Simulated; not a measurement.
# The band structure of CsLuS₂ by PBEsol and r²SCAN

CsLuS₂ in the trigonal space group R3̄m, with a = 3.951 Å and c = 23.720 Å. The same cell and path were run with PBEsol and r²SCAN. Each set has its zero at its own valence-band top.

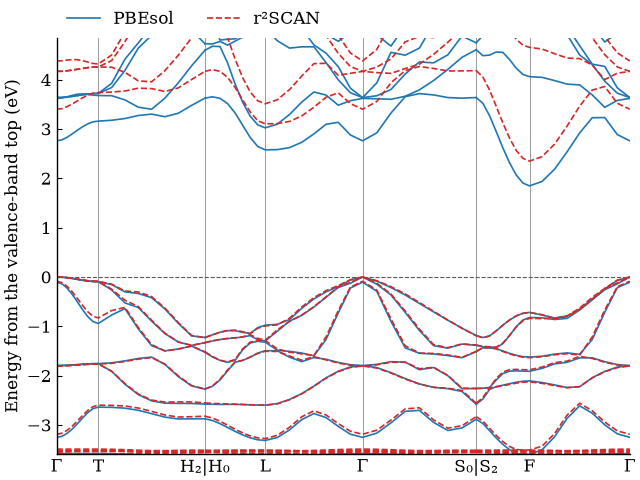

| functional | gap on the path (eV) | smallest vertical gap (eV) | valence top | conduction bottom |
| --- | --- | --- | --- | --- |
| PBEsol | 1.85 | 2.56 | Γ | F |
| r²SCAN | 2.35 | 3.07 | Γ | F |

r²SCAN gives the widest gap on this path, 2.35 eV, and PBEsol the narrowest, 1.85 eV: 0.50 eV apart. Both band edges stay at the same points. Spin–orbit coupling isn't included. Whether CsLuS₂ takes this structure at room conditions isn't tested here.

Unless a measurement is named, the values are calculated.

Wall times of the underlying runs (CsLuS2, 4 atoms, k-mesh 9×9×9), all on 2 threads of Intel Xeon 6975P-C (Granite Rapids), shared host:

| run | level | cutoff | dense mesh | wall time |
| --- | --- | --- | --- | --- |
| cell relaxation | PBEsol | 420 eV | – | 14 s |
| SCF, dense-mesh levels and bands, from a saved state | PBEsol | 420 eV | 18×18×18 | 20 s |
| SCF | r2SCAN | 500 eV | – | 11 s |
| SCF, dense-mesh levels and bands, from a saved state | r2SCAN | 500 eV | 18×18×18 | 37 s |
